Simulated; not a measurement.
# The cluster CdCl3−: single points with varied inputs

How do the results and run time of the cluster CdCl3− respond when the settings are drawn wide?

Program: an electronic-structure code, Gaussian basis. Level of theory: the settings change from run to run. These are calculated values, not measurements.

4 further runs of the same task are left out: 4 set aside as unsound or not needed. Runs told in other sessions of the task aren't counted.

### Step 1. The relaxed structure

An earlier PBE0-D4/def2-SVPD relaxation fixed the geometry. Cd takes a core potential in def2 sets; no spin-orbit term is included.

4 atoms, charge -1, spin multiplicity 1.

Atoms are counted from 1 here; the program's logs count them from 0.

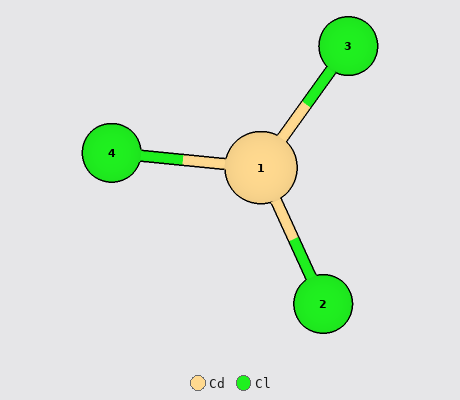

The structure; cadmium orange, chlorine green; atoms are numbered from 1 in the order of the file.

### Step 2. BHLYP/def2-SVP

Set apart from the defaults: D4 dispersion.

in.yaml

```yaml
crystal:
  periodic: [false, false, false]
  atoms:
    - {symbol: Cd, position_ang: [0.000249, -0.000261, 0.000658]}
    - {symbol: Cl, position_ang: [0.068500, 2.419634, 0.061377]}
    - {symbol: Cl, position_ang: [-2.126928, -1.153288, 0.096735]}
    - {symbol: Cl, position_ang: [2.058188, -1.266095, -0.158770]}
basis:
  gaussian: {orbitals: def2-SVP}
total_charge: -1
hamiltonian: {xc: {name: BHLYP}, dispersion: d4}
scf: {omitted_lower_state_checks: [starts]}
output: {forces: true}
```

Command:

```
> dft run in.yaml --threads 4 --pin off --events-out ev --progress --plain --max-ram 3916MiB
```

Standard output:

```text
Functional definition: BHLYP
  name "BHLYP"
  cite "Becke, J. Chem. Phys. 98, 1372 (1993) doi:10.1063/1.464304"
  cite "Becke, Phys. Rev. A 38, 3098 (1988) doi:10.1103/PhysRevA.38.3098"
  cite "Lee, Yang & Parr, Phys. Rev. B 37, 785 (1988) doi:10.1103/PhysRevB.37.785"
  parameter a = 0.5
  exchange = (1 - a)*b88_x + a*exact_x
  correlation = lyp_c
these checks for a lower state are left out or cut short: starts
802 factors; integrals over basis functions are off by at most 4.9e-4 eV
mean field evaluation 1: about -42123.1680 eV, gradient 1.8e1 eV
mean field evaluation 2: about -42123.4828 eV, gradient 1.7e1 eV
mean field evaluation 4: about -42124.1451 eV, gradient 6.6e-1 eV
mean field evaluation 8: about -42124.4442 eV, gradient 1.3e-2 eV
mean field -42124.44419604 eV, -1548.0447712306 hartree, gradient 2.9e-5 eV, S^2 0.000000; 0 other end points of the search recorded, 0 dependent functions left out
the calculation of the forces begins
reference -42124.44436034 eV, -1548.0447772687 hartree; 36, 36 occupied and 49, 49 virtual orbitals, 802 factors
Total energy: -42124.66471171 eV, -1548.0528750320 hartree
Atom 0 at     0.000249    -0.000261     0.000658 Å, force    -0.001305     0.002152    -0.001503 eV/Å
Atom 1 at     0.068500     2.419634     0.061377 Å, force    -0.003684    -0.142533    -0.003103 eV/Å
Atom 2 at    -2.126928    -1.153288     0.096735 Å, force     0.124661     0.066984    -0.005153 eV/Å
Atom 3 at     2.058188    -1.266095    -0.158770 Å, force    -0.119672     0.073398     0.009759 eV/Å
Dipole moment:     0.000478    -0.000551     0.000947 e Å
Checks for a lower state left out: starts
```

Wall time 1.3 s (4 threads of Arm Neoverse V1, shared host).

Largest force 0.143 eV/Å.

### Step 3. wB97/def2-mTZVPP

Set apart from the defaults: unrestricted orbitals, atoms shaken by 0.15 Å, high accuracy.

in.yaml

```yaml
crystal:
  periodic: [false, false, false]
  atoms:
    - {symbol: Cd, position_ang: [0.266492, 0.131816, 0.051755]}
    - {symbol: Cl, position_ang: [-0.135068, 2.584882, 0.228650]}
    - {symbol: Cl, position_ang: [-2.210876, -1.640998, -0.020213]}
    - {symbol: Cl, position_ang: [1.926865, -1.112963, 0.240606]}
basis:
  gaussian: {orbitals: def2-mTZVPP}
total_charge: -1
magnetization: {spin_polarized: true, initial_magnetization: 0}
hamiltonian: {xc: {name: wB97}}
accuracy: high
```

Launched as before.

Standard output:

```text
Functional definition: wB97
  name "wB97"
  cite "Chai & Head-Gordon, J. Chem. Phys. 128, 084106 (2008) doi:10.1063/1.2834918"
  cite "Becke, J. Chem. Phys. 107, 8554 (1997) doi:10.1063/1.475007"
  parameter omega = 0.4/bohr
  parameter cx1 = 1.13116
  parameter cx2 = -2.74915
  parameter cx3 = 12.0900
  parameter cx4 = -5.71642
  parameter css1 = -2.55352
  parameter css2 = 11.8926
  parameter css3 = -26.9452
  parameter css4 = 17.0927
  parameter cos1 = 3.99051
  parameter cos2 = -17.0066
  parameter cos3 = 1.07292
  parameter cos4 = 8.88211
  # The coefficients of nought are those of the uniform gas.
  exchange = spin_sum(e_x_unif_sr(omega)*poly(b97_u_x, 1, cx1, cx2, cx3, cx4)) + exact_x_lr(omega)
  correlation = spin_sum(e_c_pw_same_spin*poly(b97_u_same, 1, css1, css2, css3, css4))
      + integral(e_c_pw_opposite_spin*poly(b97_u_opposite, 1, cos1, cos2, cos3, cos4))
2050 factors; integrals over basis functions are off by at most 1.8e-8 eV
596 factors; integrals over basis functions are off by at most 1.7e-9 eV
mean field evaluation 1: about -42138.2062 eV, gradient 1.7e1 eV
mean field evaluation 2: about -42139.1814 eV, gradient 1.6e1 eV
mean field evaluation 4: about -42140.0290 eV, gradient 6.3e-1 eV
mean field evaluation 8: about -42140.0491 eV, gradient 5.3e-2 eV
mean field evaluation 16: about -42140.0492 eV, gradient 8.5e-5 eV
mean field -42140.04915246 eV, -1548.6182428017 hartree, gradient 8.9e-8 eV, S^2 0.000000; 0 other end points of the search recorded, 0 dependent functions left out
reference -42140.04915154 eV, -1548.6182427680 hartree; 36, 36 occupied and 78, 78 virtual orbitals, 2050 factors
Total energy: -42140.04915154 eV, -1548.6182427680 hartree
```

Run time: 26 s. Hardware: 4 threads of Arm Neoverse V1, shared host; peak memory 1 GiB.

⟨S²⟩ 0.000.

### Step 4. wB97X-V/def2-TZVP

in.yaml

```yaml
crystal:
  periodic: [false, false, false]
  atoms:
    - {symbol: Cd, position_ang: [0.000249, -0.000261, 0.000658]}
    - {symbol: Cl, position_ang: [0.068500, 2.419634, 0.061377]}
    - {symbol: Cl, position_ang: [-2.126928, -1.153288, 0.096735]}
    - {symbol: Cl, position_ang: [2.058188, -1.266095, -0.158770]}
basis:
  gaussian: {orbitals: def2-TZVP}
total_charge: -1
hamiltonian: {xc: {name: wB97X-V}}
scf: {omitted_lower_state_checks: [starts]}
output: {forces: true}
```

The command is unchanged.

Standard output:

```text
Functional definition: wB97X-V
  name "wB97X-V"
  cite "Mardirossian & Head-Gordon, Phys. Chem. Chem. Phys. 16, 9904 (2014) doi:10.1039/C3CP54374A"
  cite "Becke, J. Chem. Phys. 107, 8554 (1997) doi:10.1063/1.475007"
  cite "Vydrov & Van Voorhis, J. Chem. Phys. 133, 244103 (2010) doi:10.1063/1.3521275"
  parameter omega = 0.3/bohr
  parameter cx = 0.167
  parameter cx1 = 0.603
  parameter cx2 = 1.194
  parameter css0 = 0.556
  parameter css1 = -0.257
  parameter cos0 = 1.219
  parameter cos1 = -1.850
  parameter b = 6.0
  parameter c = 0.01
  exchange = spin_sum(e_x_unif_sr(omega)*poly(b97_u_x, 1 - cx, cx1, cx2)) + cx*exact_x_sr(omega) + exact_x_lr(omega)
  correlation = spin_sum(e_c_pw_same_spin*poly(b97_u_same, css0, css1))
      + integral(e_c_pw_opposite_spin*poly(b97_u_opposite, cos0, cos1)) + vv10(b, c)
these checks for a lower state are left out or cut short: starts
1174 factors; their error is unknown
199 factors; integrals over basis functions are off by at most 4.7e-5 eV
mean field evaluation 1: about -42133.3093 eV, gradient 2.1e1 eV
mean field evaluation 2: about -42133.9449 eV, gradient 2.0e1 eV
mean field evaluation 4: about -42134.6179 eV, gradient 6.9e-1 eV
mean field evaluation 8: about -42134.7470 eV, gradient 1.9e-1 eV
mean field -42134.74700223 eV, -1548.4233923748 hartree, gradient 7.0e-5 eV, S^2 0.000000; 0 other end points of the search recorded, 0 dependent functions left out
the calculation of the forces begins
reference -42134.74700039 eV, -1548.4233923072 hartree; 36, 36 occupied and 115, 115 virtual orbitals, 1174 factors
Total energy: -42134.74700039 eV, -1548.4233923072 hartree
Atom 0 at     0.000249    -0.000261     0.000658 Å, force    -0.001113     0.001554    -0.001672 eV/Å
Atom 1 at     0.068500     2.419634     0.061377 Å, force    -0.006447    -0.238292    -0.005491 eV/Å
Atom 2 at    -2.126928    -1.153288     0.096735 Å, force     0.208899     0.112908    -0.008939 eV/Å
Atom 3 at     2.058188    -1.266095    -0.158770 Å, force    -0.201340     0.123830     0.016102 eV/Å
Dipole moment:     0.000495    -0.000586     0.000978 e Å
Checks for a lower state left out: starts
```

It took 6 s on 4 threads of Arm Neoverse V1, shared host.

Largest force 0.238 eV/Å.

### Step 5. The runs in one table

```csv
level,charge,multiplicity,geometry,functions,energy (eV),time
BHLYP/def2-SVP,-1,1,relaxed,85,-42124.665,1.3 s
wB97/def2-mTZVPP,-1,1,shaken,114,-42140.049,26 s
wB97X-V/def2-TZVP,-1,1,relaxed,151,-42134.747,6 s
```

### Step 6. Outcome

```
                                         quantity                   value
                                             runs                       3
                                         quickest   BHLYP/def2-SVP, 1.3 s
                                          slowest  wB97/def2-mTZVPP, 26 s
spread of total energies, same state and geometry                 10.1 eV
```

**Reading.** Run time spans a factor of 20, from BHLYP/def2-SVP to wB97/def2-mTZVPP. The jobs differ in tasks and options as well as level. The totals spread over 10 eV; they can't be compared across methods or bases. At the PBE0-D4/def2-SVPD geometry and in the same state, the sound runs without point charges leave forces up to 0.24 eV/Å (wB97X-V/def2-TZVP).
